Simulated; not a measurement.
# Single-point calculation, with input and output: CrAgS2

System: CrAgS2 (R3m, 4 atoms in the cell).
Method: DFT PBE, scalar-relativistic, plane waves, PAW.

The structure derives from an entry of the Crystallography Open Database. It belongs to a series of runs on one base structure; here: flat spin spiral, q = 0 GAMMA. Figures and captions count atoms from 1; the log counts them from 0 in places.

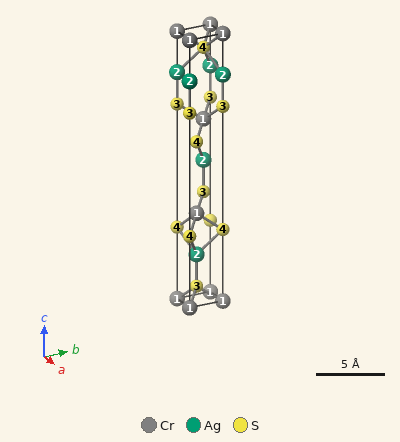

Figure 1. The input geometry (ball-and-stick view of the cell 3 times as large as that of the calculation, set on its symmetry axes, seen slightly off an axis; atoms are numbered from 1 in the order of the input). An atom can appear more than once, as a periodic image. Near neighbours in the periodic cell (some may lie outside the picture): Cr has 6 S at 2.38 to 2.43 Å; Ag has 4 S at 2.41 to 2.70 Å; S has 1 Ag at 2.41 Å and 3 Cr at 2.38 Å; S has 3 Ag at 2.70 Å and 3 Cr at 2.43 Å.

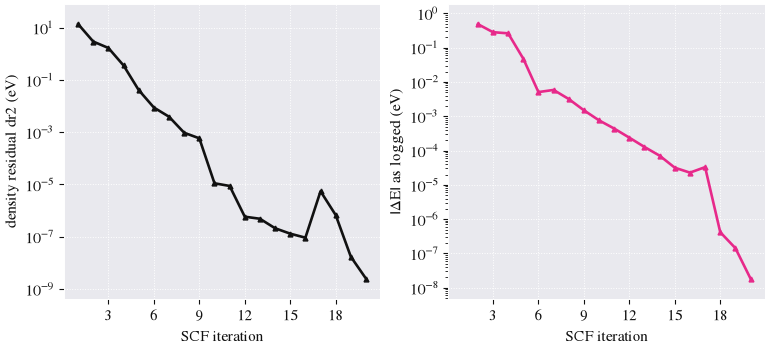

Figure 2. Convergence of the self-consistent field: density residual dr2 and size of the energy change against the SCF iteration. The residual comes down, with one marked jump up, by a factor of about 60, at step 17.

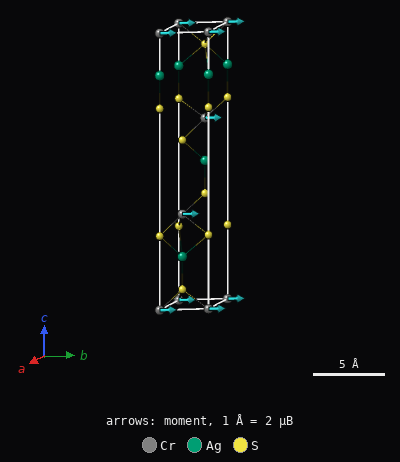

Figure 3. Magnetic moments of the sites as teal arrows (ball-and-stick view of the cell 3 times as large as that of the calculation, set on its symmetry axes, seen slightly off an axis); small moments hardly show. Site moments: Cr1 (2.61 μB); S4 (0.05 μB). They are counted near the atoms and needn't add up to the moment of the cell. Atoms are counted from 1 in the order of the input.

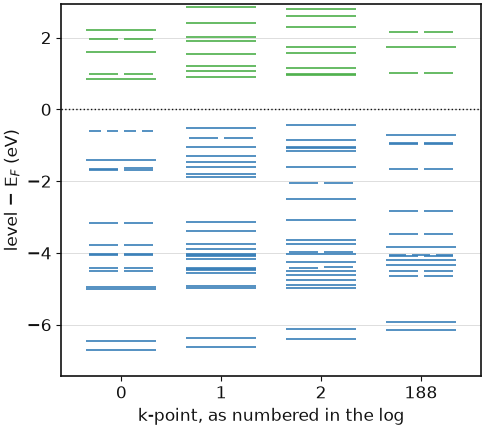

Figure 4. Kohn–Sham levels near the Fermi level (dotted) at the few k-points that the log prints; levels within 0.02 eV of each other stand side by side. Among these points the highest filled and lowest empty levels are 1.27 eV apart; the gap on the full mesh, 0.75 eV, has an edge at a point that isn't printed.

These pictures come from the run below.

### The input
```yaml
crystal:
  lattice:
    - [1.7567252384, 1.0142457893, 6.7647586424]
    - [-1.7567252384, 1.0142457893, 6.7647586424]
    - [0.0, -2.0284915786, 6.7647586424]
  atoms:
    - { symbol: Cr, position: [0.000778619, 0.000778619, 0.000778619], spin: 2.91, spin_axis: [1.0, 0.0, 0.0] }
    - { symbol: Ag, position: [0.1542091312, 0.1542091312, 0.1542091312] }
    - { symbol: S, position: [0.2730266093, 0.2730266093, 0.2730266093] }
    - { symbol: S, position: [0.7333856405, 0.7333856405, 0.7333856405] }
basis:
  ecutwfc: 420
  ecutrho_ratio: 4
kpoints:
  mp_grid: { grid: [12, 12, 12] }
hamiltonian:
  xc: pbe
scf:
  occupations: { method: gaussian, width: 0.05 }
output:
  forces: true
  stress: false
  eigenvalues: true
  populations: true
magnetization:
  noncollinear: true
  spin_orbit: false
  spin_spiral: { q: [0, 0, 0] }
```

Launched with:
```bash
dft run input.yaml --threads 4 --pin off --max-ram 9216MiB --backend cpu --events-out ev --progress --plain --runs-dir out
```

### What the program printed
```
basis.fft_grid_basis auto: the FFT boxes are laid along the combinations [[1, 0, -1], [0, 1, -1], [0, 0, 1]] of the cell's own vectors, 3.513, 3.513 and 7.062 Å long. The dense box has 27×27×50 points. Along the cell's own vectors, as sized, it would have 50×50×50, 3.43 times as many. basis.fft_grid_basis: typed keeps the cell's own vectors: state it where this run's energies or levels are differenced outside the engine with another run's, or held beside a run that keeps those vectors.
Engine: dft, aarch64-unknown-linux-gnu
Pseudopotentials: kind: paw
Pseudopotential: Cr, paw, valence charge 14, recommended cutoff 420 eV (normal), Cr.paw
Pseudopotential: Ag, paw, valence charge 19, recommended cutoff 420 eV (normal), Ag.paw
Pseudopotential: S, paw, valence charge 6, recommended cutoff 420 eV (normal), S.paw
Functional definition: PBE
  parameter kappa = 0.804
  parameter beta = 0.06672455060314922
  exchange = pbe_x(kappa = kappa, mu = beta*pi^2/3)
  correlation = pbe_c(beta = beta)
Crystal: 4 atoms, lattice volume = 72.319 Å³
Basis set: ecut = 420 eV, 1403 PW (Γ), FFT grids on a1−a3, a2−a3, a3, exchange–correlation on 54×54×100 points (8 copies of the dense FFT grid, shifted against one another)
Bands: 54, of which v1, the nominal top of the filled ones, is band 45 counted from 1 (44 counted from 0)
Symmetry: 6 space group operations
k-points: 189 of 1728
Spin spiral: q = (0, 0, 0) of the reciprocal vectors; moments are told in the frame that turns with it, a site's in that at the site
Non-local potential: Cr, projectors of the file, l = 0: 3, l = 1: 2, l = 2: 3, l = 3: 1
Non-local potential: Ag, projectors of the file, l = 0: 3, l = 1: 2, l = 2: 2, l = 3: 1
Non-local potential: S, projectors of the file, l = 0: 2, l = 1: 2, l = 2: 2
PAW form: soft (Blöchl's): semilocal exchange-correlation on the pseudo side does not see the compensation charge
PAW one-centre angular grid: Cr, 590 points (default); XC on 64 Gauss nodes
PAW one-centre angular grid: Ag, 590 points (default); XC on 64 Gauss nodes
PAW one-centre angular grid: S, 110 points (default); XC on 64 Gauss nodes
Initial density: superposition of atomic densities (chi_scale 0.1, normalization cell, long waves kept (reshape's long-wave potential 0.18 eV rms))
Starting moments: Σ|m| = 2.91 μB on 1 of 4 sites
Initial wavefunctions: pseudopotential atomic-orbital guess
Functional: x = pbe(κ = 0.804, μ = 0.2195149727645171), c = pbe(β = 0.06672455060314922)
SCF iter   1: F=—  HF=-12775.404884 eV  |F-HF|=—  |Δ(HF+E_count)|=         —  Δρ=7.57e-2  dr2=1.37e1  dr2_m=1.57e-1  ethr=3.10e-3  |M|=2.98e0 ∫|m|=3.15e0 μB  |m|>n=0.0e0 m-floor=0.0e0 τ_xc=9.3e-15 mc-row=0.0e0  β_m=1.00  ⟨swp⟩=6.3  Hψ=38166  notcnv=0
preconditioner: auto → Kerker (q_TF=auto, 2.521 Å⁻¹)  [metal: Δε(μ)=0.010 eV  Ē_g=6.238 eV  σ=0.050 eV  W_gap=0.11  n_scr=22 (ndim 8)  ℏωp=23.5 eV  f_vac=0.001  D(μ)=0.36/eV (n_scr^D=2)]
spin=Noncollinear: Kerker preconditioning applied to the charge; magnetization (m_x, m_y, m_z) channels mix plain (no charge-response kernel on spin).
SCF iter   2: F=—  HF=-12774.921883 eV  |F-HF|=—  |Δ(HF+E_count)|=   4.83e-1  Δρ=3.92e-2  dr2=2.94e0  dr2_m=2.40e-2  ethr=3.10e-3  |M|=3.00e0 ∫|m|=3.23e0 μB  |m|>n=0.0e0 m-floor=0.0e0 τ_xc=2.3e-6 mc-row=0.0e0  β_m=1.00  ⟨swp⟩=3.1  Hψ=17825  notcnv=0  defer=581
preconditioner: auto → Resta (q_TF=auto, 2.521 Å⁻¹)  ε∞=12.8  [insulator: Δε(μ)=0.541 eV  Ē_g=6.853 eV  σ=0.050 eV  W_gap=1.00  n_scr=22 (ndim 8)  ℏωp=23.5 eV  f_vac=0.000  D(μ)=0.00/eV (n_scr^D=0)  ε∞_Penn≈12.8]
spin=Noncollinear: Resta preconditioning applied to the charge; magnetization (m_x, m_y, m_z) channels mix plain (no charge-response kernel on spin).
SCF iter   3: F=—  HF=-12774.641096 eV  |F-HF|=—  |Δ(HF+E_count)|=   2.81e-1  Δρ=2.23e-2  dr2=1.67e0  dr2_m=5.51e-3  ethr=3.10e-3  |M|=3.00e0 ∫|m|=3.28e0 μB  |m|>n=0.0e0 m-floor=0.0e0 τ_xc=3.4e-6 mc-row=0.0e0  β_m=1.00  ⟨swp⟩=2.1  Hψ=14036  notcnv=0  defer=545
SCF iter   4: F=—  HF=-12774.381458 eV  |F-HF|=—  |Δ(HF+E_count)|=   2.60e-1  Δρ=1.09e-2  dr2=3.58e-1  dr2_m=1.43e-3  ethr=3.10e-3  |M|=3.00e0 ∫|m|=3.30e0 μB  |m|>n=0.0e0 m-floor=0.0e0 τ_xc=2.3e-6 mc-row=0.0e0  β_m=1.00  ⟨swp⟩=2.0  Hψ=15357  notcnv=0  defer=545
SCF iter   5: F=—  HF=-12774.333989 eV  |F-HF|=—  |Δ(HF+E_count)|=   4.75e-2  Δρ=7.30e-3  dr2=4.09e-2  dr2_m=6.39e-4  ethr=7.95e-4  |M|=3.00e0 ∫|m|=3.28e0 μB  |m|>n=0.0e0 m-floor=0.0e0 τ_xc=1.9e-6 mc-row=0.0e0  β_m=0.30  ⟨swp⟩=2.9  Hψ=15048  notcnv=0  defer=553
SCF iter   6: F=—  HF=-12774.339038 eV  |F-HF|=—  |Δ(HF+E_count)|=   5.05e-3  Δρ=3.00e-3  dr2=8.80e-3  dr2_m=1.28e-4  ethr=9.09e-5  |M|=3.00e0 ∫|m|=3.28e0 μB  |m|>n=0.0e0 m-floor=0.0e0 τ_xc=1.7e-6 mc-row=0.0e0  β_m=1.00  ⟨swp⟩=2.2  Hψ=13393  notcnv=0  defer=553
SCF iter   7: F=—  HF=-12774.344867 eV  |F-HF|=—  |Δ(HF+E_count)|=   5.83e-3  Δρ=2.12e-3  dr2=3.91e-3  dr2_m=1.33e-5  ethr=1.95e-5  |M|=3.00e0 ∫|m|=3.28e0 μB  |m|>n=0.0e0 m-floor=0.0e0 τ_xc=1.4e-6 mc-row=0.0e0  β_m=0.30  ⟨swp⟩=2.1  Hψ=16248  notcnv=0  defer=553
SCF iter   8: F=—  HF=-12774.348037 eV  |F-HF|=—  |Δ(HF+E_count)|=   3.17e-3  Δρ=9.67e-4  dr2=9.54e-4  dr2_m=9.73e-5  ethr=8.68e-6  |M|=3.00e0 ∫|m|=3.27e0 μB  |m|>n=0.0e0 m-floor=0.0e0 τ_xc=1.0e-6 mc-row=0.0e0  β_m=0.30  ⟨swp⟩=2.0  Hψ=15434  notcnv=0  defer=553
SCF iter   9: F=—  HF=-12774.349526 eV  |F-HF|=—  |Δ(HF+E_count)|=   1.49e-3  Δρ=7.53e-4  dr2=5.83e-4  dr2_m=9.40e-5  ethr=2.12e-6  |M|=3.00e0 ∫|m|=3.27e0 μB  |m|>n=0.0e0 m-floor=0.0e0 τ_xc=7.9e-7 mc-row=0.0e0  β_m=0.30  ⟨swp⟩=1.5  Hψ=10936  notcnv=0  defer=536
SCF iter  10: F=—  HF=-12774.350283 eV  |F-HF|=—  |Δ(HF+E_count)|=   7.57e-4  Δρ=6.10e-4  dr2=1.11e-5  dr2_m=6.16e-5  ethr=1.30e-6  |M|=3.00e0 ∫|m|=3.26e0 μB  |m|>n=0.0e0 m-floor=0.0e0 τ_xc=6.1e-7 mc-row=0.0e0  β_m=0.30  ⟨swp⟩=2.0  Hψ=13761  notcnv=0  defer=536
SCF iter  11: F=—  HF=-12774.350720 eV  |F-HF|=—  |Δ(HF+E_count)|=   4.37e-4  Δρ=5.74e-4  dr2=8.77e-6  dr2_m=5.45e-5  ethr=2.46e-8  |M|=3.00e0 ∫|m|=3.26e0 μB  |m|>n=0.0e0 m-floor=0.0e0 τ_xc=4.7e-7 mc-row=0.0e0  β_m=0.30  ⟨swp⟩=2.0  Hψ=18346  notcnv=0  defer=532
SCF iter  12: F=—  HF=-12774.350957 eV  |F-HF|=—  |Δ(HF+E_count)|=   2.37e-4  Δρ=4.99e-4  dr2=5.84e-7  dr2_m=4.13e-5  ethr=1.95e-8  |M|=3.00e0 ∫|m|=3.26e0 μB  |m|>n=0.0e0 m-floor=0.0e0 τ_xc=3.6e-7 mc-row=0.0e0  β_m=0.30  ⟨swp⟩=2.0  Hψ=17621  notcnv=0  defer=532
SCF iter  13: F=—  HF=-12774.351084 eV  |F-HF|=—  |Δ(HF+E_count)|=   1.27e-4  Δρ=4.50e-4  dr2=4.87e-7  dr2_m=3.35e-5  ethr=1.30e-9  |M|=3.00e0 ∫|m|=3.26e0 μB  |m|>n=0.0e0 m-floor=0.0e0 τ_xc=2.7e-7 mc-row=0.0e0  β_m=0.30  ⟨swp⟩=2.5  Hψ=18128  notcnv=0  defer=532
SCF iter  14: F=—  HF=-12774.351154 eV  |F-HF|=—  |Δ(HF+E_count)|=   7.07e-5  Δρ=3.90e-4  dr2=2.11e-7  dr2_m=2.51e-5  ethr=1.08e-9  |M|=3.00e0 ∫|m|=3.26e0 μB  |m|>n=0.0e0 m-floor=0.0e0 τ_xc=2.1e-7 mc-row=0.0e0  β_m=0.30  ⟨swp⟩=2.4  Hψ=17986  notcnv=0  defer=532
SCF iter  15: F=—  HF=-12774.351186 eV  |F-HF|=—  |Δ(HF+E_count)|=   3.16e-5  Δρ=3.29e-4  dr2=1.31e-7  dr2_m=1.80e-5  ethr=4.69e-10  |M|=3.00e0 ∫|m|=3.26e0 μB  |m|>n=0.0e0 m-floor=0.0e0 τ_xc=1.6e-7 mc-row=0.0e0  β_m=0.30  ⟨swp⟩=2.9  Hψ=19503  notcnv=0  defer=531
Mixer restart at iter 15: flushing history
spin-set hold released at iteration 15 (site moments' squared step at or under half its running peak, from the soft ceiling on): the magnetisation degrees of freedom join the quasi-Newton model from the next iteration; the mixer history was flushed
SCF iter  16: F=—  HF=-12774.351209 eV  |F-HF|=—  |Δ(HF+E_count)|=   2.27e-5  Δρ=2.84e-4  dr2=9.19e-8  dr2_m=1.34e-5  ethr=2.91e-10  |M|=3.00e0 ∫|m|=3.26e0 μB  |m|>n=0.0e0 m-floor=0.0e0 τ_xc=1.3e-7 mc-row=0.0e0  β_m=0.62  ⟨swp⟩=2.5  Hψ=18095  notcnv=0  defer=531
SCF iter  17: F=—  HF=-12774.351242 eV  |F-HF|=—  |Δ(HF+E_count)|=   3.28e-5  Δρ=8.04e-5  dr2=5.50e-6  dr2_m=4.02e-7  ethr=2.04e-10  |M|=3.00e0 ∫|m|=3.25e0 μB  |m|>n=0.0e0 m-floor=0.0e0 τ_xc=2.1e-8 mc-row=0.0e0  β_m=0.58  ⟨swp⟩=3.0  Hψ=23259  notcnv=0  defer=531
SCF iter  18: F=—  HF=-12774.351241 eV  |F-HF|=—  |Δ(HF+E_count)|=   4.17e-7  Δρ=4.85e-5  dr2=6.75e-7  dr2_m=3.91e-7  ethr=2.04e-10  |M|=3.00e0 ∫|m|=3.25e0 μB  |m|>n=0.0e0 m-floor=0.0e0 τ_xc=1.6e-8 mc-row=0.0e0  β_m=0.73  ⟨swp⟩=3.0  Hψ=22062  notcnv=0  defer=527
SCF iter  19: F=—  HF=-12774.351241 eV  |F-HF|=—  |Δ(HF+E_count)|=   1.43e-7  Δρ=1.22e-5  dr2=1.71e-8  dr2_m=2.49e-8  ethr=2.04e-10  |M|=3.00e0 ∫|m|=3.25e0 μB  |m|>n=0.0e0 m-floor=0.0e0 τ_xc=8.3e-9 mc-row=0.0e0  β_m=0.86  ⟨swp⟩=8.9  Hψ=43865  notcnv=0
SCF iter  20: F=-12774.351241 eV  HF=-12774.351241 eV  |F-HF|=1.71e-9  |Δ(HF+E_count)|=   1.85e-8  Δρ=2.35e-6  dr2=2.49e-9  dr2_m=9.15e-10  ethr=3.80e-11  |M|=3.00e0 ∫|m|=3.25e0 μB  |m|>n=0.0e0 m-floor=0.0e0 τ_xc=1.6e-9 mc-row=0.0e0  ⟨swp⟩=3.0  Hψ=27405  notcnv=0
SCF 1 converged in 20 iterations: F = -12774.351241 eV  dr2 = 2.49e-9
  greatest PAW one-centre occupation: 1.000 electrons in one spin orbital (limit 2), on the Ag atom at site 1 (counted from 0), in its partial waves of l = 0
SCF converged after 20 iterations
Magnetization: |M| = 3.0000 μB,  M = (+3.0000, +0.0000, +0.0000) μB
Absolute magnetization: 3.2537 μB (∫|m|, with the PAW one-centre terms)
  site 0: m = (+2.6475, +0.0000, +0.0000) μB, |m| = 2.6475 μB  (R = 0.98 Å)
  site 1: m = (+0.0112, +0.0000, +0.0000) μB, |m| = 0.0112 μB  (R = 0.99 Å)
  site 2: m = (-0.0535, -0.0000, +0.0000) μB, |m| = 0.0535 μB  (R = 0.98 Å)
  site 3: m = (-0.0160, -0.0000, +0.0000) μB, |m| = 0.0160 μB  (R = 1.00 Å)
Free energy (F): -12774.351241 eV
Harris-Foulkes:  -12774.351241 eV  (|F-HF|=1.71e-9)
Internal energy: -12774.351241 eV  (E = F + TS)
E sigma→0 (E₀):  -12774.351241 eV
Fermi energy:    10.627697 eV
--- Per-component energies (eV) ---
  E_band       = -578.713442
  E_kinetic    = 1084.127743
  E_local      = -5054.465455  (includes V_loc(G=0)·N_el)
  E_nonlocal   = 220.131474
  E_hartree    = 2211.567495
  E_xc         = -517.611591
  E_vxc        = -586.349949  (∫ρ·V_xc dr)
  E_paw        = -6301.193492  (= ΣΔE_a)
  E_vpaw       = -665.297214  (= ΣTr[D̂ρ^β])
  E_aug_tail   = 0.000680  (compensation charges beyond the density's cutoff)
  E_ewald      = -4416.908096
  E_smearing   = -0.000000  (= −TS)
  E_closure    = 0.000000  (closes the sum)
  Σ components = -12774.351241   (vs F -12774.351241, Δ=0.00e0)
--- Forces (eV/Å), atoms counted from 1 ---
  atom   1  Cr    -0.00000000     0.00000000    -0.00491906
  atom   2  Ag    -0.00000000     0.00000000    -0.00083499
  atom   3  S     -0.00000000     0.00000000     0.00544343
  atom   4  S      0.00000000     0.00000000     0.00031002
  max |Σ_I F_I| component: 5.99e-7 eV/Å
--- Band table (eV; the first three rows and the last of 189) ---
  k-point 0: bands = ["-80.9725", "-80.9671", "-62.3741", "-59.4466", "-44.5270", "-44.5137", "-44.4485", "-44.4485", "-44.4467", "-44.4467", "-33.7423", "-33.7171", "-33.7171", "-30.8876", "-30.8237", "-30.8237", "-3.9330", "-3.8688", "-2.4124", "-2.3938", "3.9216", "4.1879", "5.6233", "5.6719", "6.1378", "6.1378", "6.2147", "6.2147", "6.5722", "6.5722", "6.6047", "6.6047", "6.8413", "6.8413", "7.4656", "7.4656", "8.9435", "8.9435", "8.9756", "8.9894", "9.2206", "10.0229", "10.0229", "10.0363", "10.0363", "11.4674", "11.6265", "11.6265", "12.2407", "12.5973", "12.5973", "12.8354", "13.7067", "13.7067"]
  k-point 1: bands = ["-80.9725", "-80.9671", "-62.3739", "-59.4464", "-44.5269", "-44.5136", "-44.4492", "-44.4487", "-44.4474", "-44.4469", "-33.7420", "-33.7189", "-33.7175", "-30.8872", "-30.8259", "-30.8242", "-3.8599", "-3.7979", "-2.3899", "-2.3716", "4.0067", "4.2708", "5.6448", "5.6972", "6.0782", "6.1423", "6.1671", "6.2183", "6.4671", "6.5495", "6.5723", "6.6089", "6.7469", "6.8868", "7.2269", "7.4907", "8.7399", "8.8171", "9.0293", "9.1602", "9.3413", "9.5885", "9.8364", "9.8396", "10.1155", "11.5324", "11.6946", "11.8266", "12.1775", "12.5238", "12.6560", "13.0479", "13.4838", "13.6204"]
  k-point 2: bands = ["-80.9724", "-80.9670", "-62.3736", "-59.4461", "-44.5267", "-44.5134", "-44.4511", "-44.4492", "-44.4492", "-44.4474", "-33.7413", "-33.7238", "-33.7187", "-30.8862", "-30.8318", "-30.8256", "-3.6493", "-3.5940", "-2.3287", "-2.3113", "4.2407", "4.4963", "5.6540", "5.7286", "5.8634", "6.0186", "6.1336", "6.2038", "6.2227", "6.3747", "6.6100", "6.6498", "6.6529", "6.8743", "6.9919", "7.5501", "8.1212", "8.5742", "8.5790", "9.0261", "9.4729", "9.5468", "9.5855", "9.7816", "10.2022", "11.5851", "11.6099", "11.7902", "12.2069", "12.3769", "12.9116", "13.2347", "13.4384", "13.7466"]
  k-point 188: bands = ["-80.9725", "-80.9671", "-62.3740", "-59.4466", "-44.5270", "-44.5137", "-44.4485", "-44.4485", "-44.4467", "-44.4467", "-33.7423", "-33.7171", "-33.7171", "-30.8876", "-30.8237", "-30.8237", "-3.8114", "-3.7440", "-2.6302", "-2.6149", "4.4676", "4.6940", "5.9866", "5.9866", "6.1228", "6.1228", "6.2984", "6.4279", "6.5501", "6.5501", "6.5757", "6.5830", "6.5830", "6.7877", "7.1627", "7.1627", "7.7904", "7.7904", "8.9744", "8.9744", "9.6564", "9.6564", "9.6794", "9.6794", "9.9050", "11.6364", "11.6364", "12.3756", "12.7894", "12.7894", "13.9011", "13.9011", "13.9771", "14.1374"]
--- Löwdin populations: 4 sites ---
  site symbol       q [e]
     0     Cr     13.3285
     1     Ag     18.4711
     2      S      6.4091
     3      S      6.5445
  spilling = 0.005485 (of n_electrons = 45.000000)
```

### File populations.tsv
```
# site	symbol	l	j	q
# orbitals = lowdin
# n_electrons = 45.000000
# spilling = 0.005485
0	Cr	0_3S	-	1.993769
0	Cr	0_4S	-	0.515497
0	Cr	1_3P	-	5.995954
0	Cr	2_3D	-	4.823280
1	Ag	0_4S	-	1.994555
1	Ag	0_5S	-	0.623497
1	Ag	1_4P	-	5.997622
1	Ag	2_4D	-	9.855462
2	S	0_3S	-	1.735316
2	S	1_3P	-	4.673734
3	S	0_3S	-	1.763468
3	S	1_3P	-	4.781005
```

### Key numbers

- outcome: converged
- space group (tolerance 0.01 Å): R3m (160)
- electrons treated: 45
- free energy: −12774.3512 eV
- Fermi energy: 10.628 eV
- gap on the k-point mesh: 0.75 eV
- net moment of the cell: 3.00 μB
- integrated absolute moment: 3.25 μB
- largest force (length of the vector): 0.005 eV/Å
- hardware: 4 threads of Arm Neoverse V1, 24 GiB of memory available, shared host
- wall time: 2.7 min (CPU time 11 min)
- peak memory: 1.4 GiB

Semilocal DFT without U tends to delocalise the d electrons of such compounds and to underestimate the gap.
